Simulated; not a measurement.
Molecular dynamics, with input and output: CH₅ClNNbO (part 1 of 2)

CH₅ClNNbO, SMILES [CH3][Nb]([NH2])(=[O])[Cl], computed with RKS revPBE-d4/def2-SVP.

The geometry comes from this level: PBE0-D4/def2-TZVP.

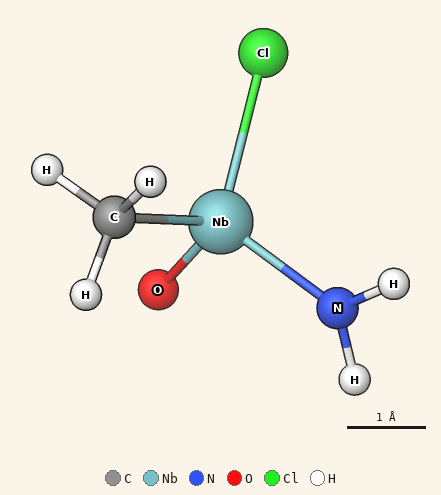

Figure 1. The structure as given in the input (ball-and-stick view, seen at a tilt). Sticks mark near contacts.

Input
```yaml
crystal:
  periodic: [false, false, false]
  atoms:
    - {symbol: C, position_ang: [-1.511920, -0.376582, 0.163067]}
    - {symbol: Nb, position_ang: [0.300726, 0.634587, -0.397795]}
    - {symbol: N, position_ang: [1.767590, -0.483411, 0.239964]}
    - {symbol: O, position_ang: [0.342699, 0.551279, -2.082391]}
    - {symbol: Cl, position_ang: [0.255772, 2.789344, 0.450409]}
    - {symbol: H, position_ang: [-2.357046, 0.224324, -0.193447]}
    - {symbol: H, position_ang: [-1.586659, -0.475318, 1.250617]}
    - {symbol: H, position_ang: [-1.585093, -1.367860, -0.290215]}
    - {symbol: H, position_ang: [2.055201, -0.540173, 1.208464]}
    - {symbol: H, position_ang: [2.401929, -1.007291, -0.345771]}
basis:
  gaussian: {orbitals: def2-SVP}
hamiltonian: {xc: {name: revPBE}, dispersion: d4}
md: {timestep: 0.5 fs, n_steps: 30, ensemble: nve, temperature: 700, initial_velocities: maxwell_boltzmann, seed: 510}
```

Hardware: 4 threads of Intel Xeon, 15 GiB of memory available, shared host.

Run as:
```bash
dft run in.yaml --threads 4 --pin off --events-out ev --progress --plain --max-ram 10444MiB
```

What the program printed
```
Functional definition: revPBE
  name "revPBE"
  cite "Zhang & Yang, Phys. Rev. Lett. 80, 890 (1998) doi:10.1103/PhysRevLett.80.890"
  cite "Perdew, Burke & Ernzerhof, Phys. Rev. Lett. 77, 3865 (1996) doi:10.1103/PhysRevLett.77.3865"
  parameter kappa = 1.245
  parameter beta = 0.06672455060314922
  exchange = pbe_x(kappa = kappa, mu = beta*pi^2/3)
  correlation = pbe_c(beta = beta)
1235 factors; their error is unknown
mean field evaluation 1: about -18702.5735 eV, gradient 1.0e2 eV
mean field evaluation 2: about -18461.7880 eV, gradient 3.0e2 eV
mean field evaluation 4: about -18720.5632 eV, gradient 4.2e1 eV
mean field evaluation 8: about -18723.8767 eV, gradient 2.6e0 eV
mean field evaluation 16: about -18723.8351 eV, gradient 7.9e-3 eV
mean field -18723.83507527 eV, -688.0882475451 hartree, gradient 4.5e-5 eV, S^2 0.000000; 0 other end points of the search recorded, 0 dependent functions left out
the calculation of the forces begins
reference -18723.83517208 eV, -688.0882511026 hartree; 28, 28 occupied and 88, 88 virtual orbitals, 1235 factors
md step     0: t =     0.00 fs  T =   700.0 K  F+E_penalty+E_count = -18724.45647441 eV  E_kin = 0.723856 eV  conserved = -18723.73261842 eV  (33 SCF iters)
these checks for a lower state are left out or cut short: starts, cluster_reference, orbital_swaps, neighbouring_geometries, increment
1235 factors; their error is unknown
mean field -18723.83095429 eV, -688.0880961016 hartree, gradient 2.5e-5 eV, S^2 0.000000; 0 other end points of the search recorded, 0 dependent functions left out
the calculation of the forces begins
reference -18723.83105102 eV, -688.0880996565 hartree; 28, 28 occupied and 88, 88 virtual orbitals, 1235 factors
md step     1: t =     0.50 fs  T =   695.4 K  F+E_penalty+E_count = -18724.45098243 eV  E_kin = 0.719110 eV  conserved = -18723.73187258 eV  (34 SCF iters, 3 dispersion substeps)
[... from here on the SCF iterations and repeated set-up lines of each step are left out, up to the last step ...]
md step     2: t =     1.00 fs  T =   636.8 K  F+E_penalty+E_count = -18724.38859766 eV  E_kin = 0.658541 eV  conserved = -18723.73005661 eV  (35 SCF iters, 3 dispersion substeps)
md step     3: t =     1.50 fs  T =   548.9 K  F+E_penalty+E_count = -18724.29567009 eV  E_kin = 0.567625 eV  conserved = -18723.72804473 eV  (34 SCF iters, 3 dispersion substeps)
md step     4: t =     2.00 fs  T =   460.5 K  F+E_penalty+E_count = -18724.20266652 eV  E_kin = 0.476169 eV  conserved = -18723.72649710 eV  (35 SCF iters, 3 dispersion substeps)
md step     5: t =     2.50 fs  T =   394.4 K  F+E_penalty+E_count = -18724.13359732 eV  E_kin = 0.407864 eV  conserved = -18723.72573361 eV  (36 SCF iters, 3 dispersion substeps)
md step     6: t =     3.00 fs  T =   362.6 K  F+E_penalty+E_count = -18724.10065233 eV  E_kin = 0.374930 eV  conserved = -18723.72572195 eV  (36 SCF iters, 3 dispersion substeps)
md step     7: t =     3.50 fs  T =   365.6 K  F+E_penalty+E_count = -18724.10425909 eV  E_kin = 0.378028 eV  conserved = -18723.72623127 eV  (35 SCF iters, 3 dispersion substeps)
md step     8: t =     4.00 fs  T =   395.8 K  F+E_penalty+E_count = -18724.13633043 eV  E_kin = 0.409273 eV  conserved = -18723.72705711 eV  (36 SCF iters, 3 dispersion substeps)
md step     9: t =     4.50 fs  T =   440.3 K  F+E_penalty+E_count = -18724.18346835 eV  E_kin = 0.455346 eV  conserved = -18723.72812196 eV  (37 SCF iters, 3 dispersion substeps)
md step    10: t =     5.00 fs  T =   482.8 K  F+E_penalty+E_count = -18724.22861462 eV  E_kin = 0.499236 eV  conserved = -18723.72937886 eV  (34 SCF iters, 3 dispersion substeps)
md step    11: t =     5.50 fs  T =   504.7 K  F+E_penalty+E_count = -18724.25251229 eV  E_kin = 0.521928 eV  conserved = -18723.73058430 eV  (36 SCF iters, 3 dispersion substeps)
md step    12: t =     6.00 fs  T =   490.3 K  F+E_penalty+E_count = -18724.23812649 eV  E_kin = 0.506994 eV  conserved = -18723.73113245 eV  (36 SCF iters, 3 dispersion substeps)
md step    13: t =     6.50 fs  T =   434.9 K  F+E_penalty+E_count = -18724.17998338 eV  E_kin = 0.449718 eV  conserved = -18723.73026500 eV  (36 SCF iters, 3 dispersion substeps)
md step    14: t =     7.00 fs  T =   354.6 K  F+E_penalty+E_count = -18724.09454639 eV  E_kin = 0.366641 eV  conserved = -18723.72790570 eV  (36 SCF iters, 3 dispersion substeps)
md step    15: t =     7.50 fs  T =   284.4 K  F+E_penalty+E_count = -18724.01948473 eV  E_kin = 0.294042 eV  conserved = -18723.72544233 eV  (36 SCF iters, 3 dispersion substeps)
md step    16: t =     8.00 fs  T =   258.8 K  F+E_penalty+E_count = -18723.99238971 eV  E_kin = 0.267571 eV  conserved = -18723.72481888 eV  (35 SCF iters, 3 dispersion substeps)
md step    17: t =     8.50 fs  T =   287.0 K  F+E_penalty+E_count = -18724.02309116 eV  E_kin = 0.296740 eV  conserved = -18723.72635097 eV  (35 SCF iters, 3 dispersion substeps)
md step    18: t =     9.00 fs  T =   348.6 K  F+E_penalty+E_count = -18724.08895622 eV  E_kin = 0.360433 eV  conserved = -18723.72852326 eV  (34 SCF iters, 3 dispersion substeps)
md step    19: t =     9.50 fs  T =   411.9 K  F+E_penalty+E_count = -18724.15595977 eV  E_kin = 0.425969 eV  conserved = -18723.72999064 eV  (36 SCF iters, 3 dispersion substeps)
md step    20: t =    10.00 fs  T =   453.0 K  F+E_penalty+E_count = -18724.19901280 eV  E_kin = 0.468452 eV  conserved = -18723.73056059 eV  (37 SCF iters, 3 dispersion substeps)
md step    21: t =    10.50 fs  T =   460.4 K  F+E_penalty+E_count = -18724.20667844 eV  E_kin = 0.476141 eV  conserved = -18723.73053777 eV  (36 SCF iters, 3 dispersion substeps)
md step    22: t =    11.00 fs  T =   432.9 K  F+E_penalty+E_count = -18724.17775253 eV  E_kin = 0.447678 eV  conserved = -18723.73007415 eV  (36 SCF iters, 3 dispersion substeps)
md step    23: t =    11.50 fs  T =   376.9 K  F+E_penalty+E_count = -18724.11895418 eV  E_kin = 0.389795 eV  conserved = -18723.72915872 eV  (37 SCF iters, 3 dispersion substeps)
md step    24: t =    12.00 fs  T =   306.2 K  F+E_penalty+E_count = -18724.04454412 eV  E_kin = 0.316666 eV  conserved = -18723.72787775 eV  (36 SCF iters, 3 dispersion substeps)
md step    25: t =    12.50 fs  T =   239.7 K  F+E_penalty+E_count = -18723.97448317 eV  E_kin = 0.247920 eV  conserved = -18723.72656287 eV  (37 SCF iters, 3 dispersion substeps)
md step    26: t =    13.00 fs  T =   196.7 K  F+E_penalty+E_count = -18723.92907390 eV  E_kin = 0.203369 eV  conserved = -18723.72570484 eV  (37 SCF iters, 3 dispersion substeps)
md step    27: t =    13.50 fs  T =   189.3 K  F+E_penalty+E_count = -18723.92143781 eV  E_kin = 0.195750 eV  conserved = -18723.72568810 eV  (37 SCF iters, 3 dispersion substeps)
md step    28: t =    14.00 fs  T =   217.7 K  F+E_penalty+E_count = -18723.95171821 eV  E_kin = 0.225153 eV  conserved = -18723.72656569 eV  (37 SCF iters, 3 dispersion substeps)
md step    29: t =    14.50 fs  T =   269.1 K  F+E_penalty+E_count = -18724.00629284 eV  E_kin = 0.278230 eV  conserved = -18723.72806235 eV  (37 SCF iters, 3 dispersion substeps)
these checks for a lower state are left out or cut short: starts, cluster_reference, orbital_swaps, neighbouring_geometries, increment
1235 factors; their error is unknown
mean field evaluation 256: about -18723.4619 eV, gradient 1.4e-5 eV
mean field -18723.46190790 eV, -688.0745338971 hartree, gradient 1.4e-5 eV, S^2 0.000000; 0 other end points of the search recorded, 0 dependent functions left out
the calculation of the forces begins
reference -18723.46200414 eV, -688.0745374339 hartree; 28, 28 occupied and 88, 88 virtual orbitals, 1235 factors
1235 factors; their error is unknown
mean field -18723.46190790 eV, -688.0745338971 hartree, gradient 3.4e-5 eV, S^2 0.000000; 1 other end points of the search recorded, 0 dependent functions left out
the calculation of the forces begins
reference -18723.46200414 eV, -688.0745374339 hartree; 28, 28 occupied and 88, 88 virtual orbitals, 1235 factors
md step    30: t =    15.00 fs  T =   321.4 K  F+E_penalty+E_count = -18724.06210034 eV  E_kin = 0.332379 eV  conserved = -18723.72972088 eV  (35 SCF iters, 3 dispersion substeps)
```

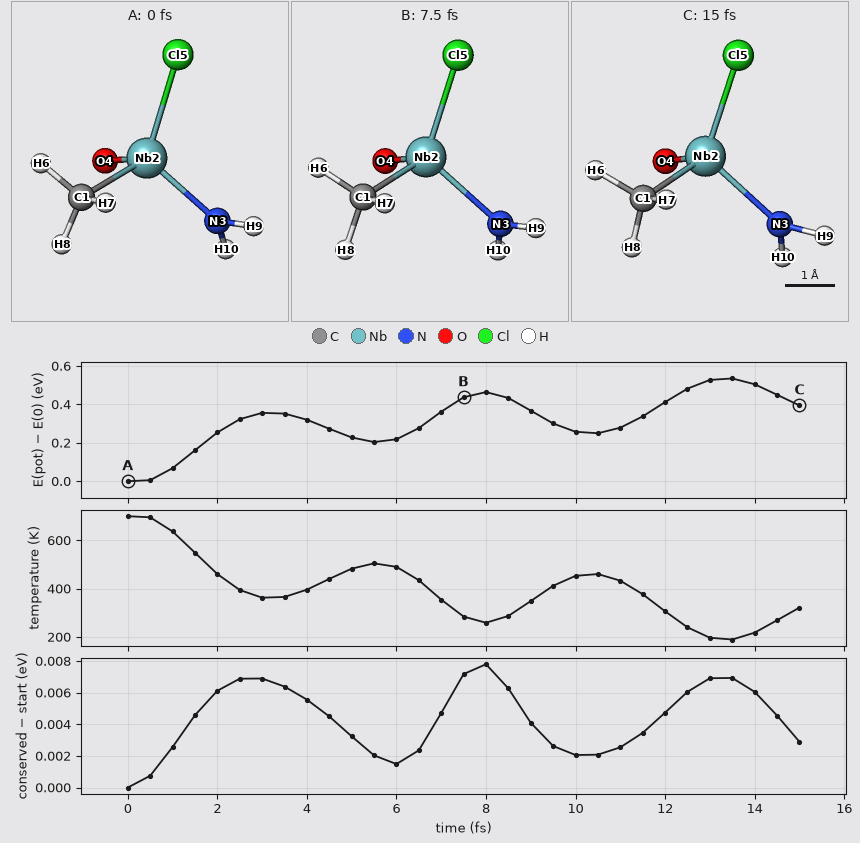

Figure 2. Frames of the molecular dynamics (ball-and-stick, seen at a tilt) above the curves, on which the letters mark them. The trajectory kept here has 31 frames over 15 fs. The temperature starts at 700 K, ranges from 189 to 700 K and averages 316 K over the second half. The potential energy ends 0.394 eV above its first value. The conserved quantity stays within 0.0078 eV. After an unweighted best fit of the last frame on the first, the root-mean-square displacement is 0.15 Å, and H9 has moved furthest (0.28 Å).

```
Total energy: -18724.06219658 eV, -688.0965940990 hartree
Atom 0 at    -1.476020    -0.402862     0.194609 Å, force    -1.379773     1.049903     1.165064 eV/Å
Atom 1 at     0.271847     0.662577    -0.401592 Å, force     2.451751    -2.000422    -0.842035 eV/Å
Atom 2 at     1.812301    -0.549603     0.290377 Å, force     0.590919    -0.525321    -0.615427 eV/Å
Atom 3 at     0.394942     0.537293    -2.136761 Å, force    -0.399574     0.118220     1.447602 eV/Å
Atom 4 at     0.266925     2.771313     0.452521 Å, force    -0.081356     0.864169     0.271727 eV/Å
Atom 5 at    -2.414172     0.061739    -0.274439 Å, force     0.751796    -0.369899     0.376107 eV/Å
Atom 6 at    -1.633665    -0.421640     1.351945 Å, force     0.298781    -0.024703    -1.501790 eV/Å
Atom 7 at    -1.381459    -1.414076    -0.190924 Å, force    -0.059226    -0.847953    -0.169105 eV/Å
Atom 8 at     2.374710    -0.702203     1.175585 Å, force    -1.102115     0.669189    -0.580944 eV/Å
Atom 9 at     2.374145    -1.180917    -0.370240 Å, force    -1.071204     1.066818     0.448801 eV/Å
Dipole moment:     0.179249    -0.391096     0.472212 e Å
```

Trajectory as extended XYZ (Å, eV, eV/Å), 31 frames, from step=0 to step=30
```
10
Properties=species:S:1:pos:R:3:forces:R:3 step=0 time_fs=0.0 energy=-18724.45647 temperature=700.0
C    -1.5119   -0.3766    0.1631    0.3196   0.1379  -0.0885
Nb    0.3007    0.6346   -0.3978   -0.1656   0.1448   0.9405
N     1.7676   -0.4834    0.2400   -0.3666   0.1419  -0.1669
O     0.3427    0.5513   -2.0824    0.0387  -0.1040  -1.2669
Cl    0.2558    2.7893    0.4504   -0.0045   0.4053   0.1620
H    -2.3570    0.2243   -0.1934   -0.4295   0.2974  -0.1912
H    -1.5867   -0.4753    1.2506   -0.0367  -0.0575   0.5671
H    -1.5851   -1.3679   -0.2902   -0.0616  -0.5320  -0.2398
H     2.0552   -0.5402    1.2085    0.2286  -0.0468   0.6554
H     2.4019   -1.0073   -0.3458    0.4777  -0.3871  -0.3718
10
Properties=species:S:1:pos:R:3:forces:R:3 step=1 time_fs=0.5 energy=-18724.45098 temperature=695.4
C    -1.5091   -0.3776    0.1629    0.0631   0.7802   0.5821
Nb    0.2993    0.6359   -0.3980    0.0163   0.0151   0.9525
N     1.7717   -0.4877    0.2417   -0.2119   0.2056   0.8278
O     0.3447    0.5509   -2.0840    0.0286  -0.1034  -1.1953
Cl    0.2562    2.7881    0.4503   -0.0077   0.4377   0.1708
H    -2.3639    0.2214   -0.2029   -0.1914   0.1413  -0.0537
H    -1.5884   -0.4810    1.2665   -0.0096   0.0384   0.0262
H    -1.5783   -1.3555   -0.2780   -0.0945  -1.1272  -0.5177
H     2.0643   -0.5392    1.2403   -0.0481  -0.0468  -0.6260
H     2.3917   -1.0107   -0.3652    0.4551  -0.3408  -0.1666
10
Properties=species:S:1:pos:R:3:forces:R:3 step=2 time_fs=1.0 energy=-18724.38860 temperature=636.8
C    -1.5064   -0.3785    0.1629   -0.2000   1.3703   1.1660
Nb    0.2978    0.6372   -0.3983    0.1944  -0.1126   0.9496
N     1.7759   -0.4919    0.2436   -0.0781   0.2435   1.5130
O     0.3467    0.5505   -2.0857    0.0181  -0.1017  -1.1130
Cl    0.2566    2.7869    0.4501   -0.0109   0.4696   0.1796
H    -2.3712    0.2189   -0.2124    0.0483  -0.0147   0.0846
H    -1.5901   -0.4866    1.2825    0.0167   0.1274  -0.4620
H    -1.5717   -1.3458   -0.2671   -0.1214  -1.6632  -0.7616
H     2.0733   -0.5383    1.2707   -0.2518  -0.0667  -1.6390
H     2.3826   -1.0149   -0.3851    0.3847  -0.2517   0.0828
10
Properties=species:S:1:pos:R:3:forces:R:3 step=3 time_fs=1.5 energy=-18724.29567 temperature=548.9
C    -1.5036   -0.3792    0.1631   -0.4534   1.8094   1.6074
Nb    0.2964    0.6385   -0.3985    0.3691  -0.2391   0.9309
N     1.7800   -0.4961    0.2457    0.0183   0.2641   1.8981
O     0.3486    0.5500   -2.0876    0.0070  -0.0987  -1.0200
Cl    0.2570    2.7857    0.4500   -0.0140   0.5005   0.1882
H    -2.3784    0.2163   -0.2218    0.2695  -0.1573   0.2137
H    -1.5918   -0.4919    1.2973    0.0399   0.2057  -0.8692
H    -1.5655   -1.3401   -0.2580   -0.1367  -2.0501  -0.9334
H     2.0817   -0.5375    1.2972   -0.3845  -0.0999  -2.3738
H     2.3745   -1.0197   -0.4047    0.2848  -0.1346   0.3581
10
Properties=species:S:1:pos:R:3:forces:R:3 step=4 time_fs=2.0 energy=-18724.20267 temperature=460.5
C    -1.5010   -0.3794    0.1636   -0.6856   2.0134   1.8715
Nb    0.2950    0.6398   -0.3986    0.5400  -0.3649   0.8960
N     1.7841   -0.5002    0.2482    0.0697   0.2783   2.0373
O     0.3506    0.5496   -2.0897   -0.0049  -0.0941  -0.9170
Cl    0.2574    2.7846    0.4499   -0.0170   0.5303   0.1965
H    -2.3850    0.2134   -0.2306    0.4579  -0.2773   0.3264
H    -1.5934   -0.4968    1.3101    0.0586   0.2714  -1.1833
H    -1.5595   -1.3393   -0.2511   -0.1362  -2.2104  -1.0030
H     2.0891   -0.5370    1.3179   -0.4578  -0.1402  -2.8621
H     2.3670   -1.0249   -0.4235    0.1753  -0.0065   0.6377
10
Properties=species:S:1:pos:R:3:forces:R:3 step=5 time_fs=2.5 energy=-18724.13360 temperature=394.4
C    -1.4985   -0.3793    0.1645   -0.8874   1.9425   1.9506
Nb    0.2935    0.6411   -0.3988    0.7067  -0.4902   0.8449
N     1.7882   -0.5043    0.2510    0.0708   0.2971   1.9906
O     0.3526    0.5491   -2.0919   -0.0175  -0.0879  -0.8047
Cl    0.2578    2.7835    0.4498   -0.0198   0.5586   0.2045
H    -2.3905    0.2097   -0.2387    0.6047  -0.3693   0.4182
H    -1.5948   -0.5009    1.3200    0.0720   0.3236  -1.4024
H    -1.5539   -1.3439   -0.2467   -0.1193  -2.1082  -0.9598
H     2.0955   -0.5369    1.3318   -0.4834  -0.1827  -3.1420
H     2.3599   -1.0300   -0.4407    0.0732   0.1165   0.8999
10
Properties=species:S:1:pos:R:3:forces:R:3 step=6 time_fs=3.0 energy=-18724.10065 temperature=362.6
C    -1.4961   -0.3788    0.1657   -1.0504   1.6158   1.8635
Nb    0.2921    0.6424   -0.3989    0.8684  -0.6150   0.7787
N     1.7923   -0.5084    0.2542    0.0173   0.3303   1.8038
O     0.3546    0.5487   -2.0942   -0.0309  -0.0801  -0.6840
Cl    0.2582    2.7824    0.4497   -0.0226   0.5852   0.2121
H    -2.3945    0.2052   -0.2458    0.7053  -0.4309   0.4863
H    -1.5961   -0.5043    1.3266    0.0797   0.3622  -1.5295
H    -1.5486   -1.3534   -0.2445   -0.0893  -1.7645  -0.8168
H     2.1007   -0.5371    1.3383   -0.4688  -0.2248  -3.2406
H     2.3530   -1.0349   -0.4558   -0.0086   0.2216   1.1263
10
Properties=species:S:1:pos:R:3:forces:R:3 step=7 time_fs=3.5 energy=-18724.10426 temperature=365.6
C    -1.4940   -0.3779    0.1674   -1.1663   1.1022   1.6470
Nb    0.2908    0.6436   -0.3990    1.0241  -0.7388   0.6986
N     1.7965   -0.5123    0.2577   -0.0964   0.3848   1.5003
O     0.3565    0.5482   -2.0966   -0.0450  -0.0709  -0.5559
Cl    0.2586    2.7813    0.4496   -0.0254   0.6101   0.2194
H    -2.3968    0.1997   -0.2517    0.7579  -0.4616   0.5292
H    -1.5972   -0.5069    1.3295    0.0814   0.3871  -1.5679
H    -1.5435   -1.3672   -0.2443   -0.0518  -1.2483  -0.6061
H     2.1048   -0.5380    1.3369   -0.4160  -0.2645  -3.1669
H     2.3460   -1.0393   -0.4682   -0.0625   0.2998   1.3023
10
Properties=species:S:1:pos:R:3:forces:R:3 step=8 time_fs=4.0 energy=-18724.13633 temperature=395.8
C    -1.4921   -0.3769    0.1694   -1.2281   0.4924   1.3417
Nb    0.2894    0.6449   -0.3991    1.1728  -0.8612   0.6069
N     1.8006   -0.5163    0.2614   -0.2780   0.4651   1.0799
O     0.3585    0.5477   -2.0991   -0.0597  -0.0605  -0.4217
Cl    0.2590    2.7804    0.4495   -0.0282   0.6331   0.2261
H    -2.3973    0.1931   -0.2563    0.7623  -0.4620   0.5459
H    -1.5981   -0.5085    1.3287    0.0770   0.3979  -1.5197
H    -1.5385   -1.3839   -0.2455   -0.0129  -0.6490  -0.3657
H     2.1079   -0.5394    1.3280   -0.3210  -0.3010  -2.9104
H     2.3390   -1.0429   -0.4775   -0.0844   0.3451   1.4171
```

The run behind this (10 atoms in its input) took 24 s of wall time on 4 threads of Intel Xeon 6975P-C. The machine was shared, and the program was a development build.
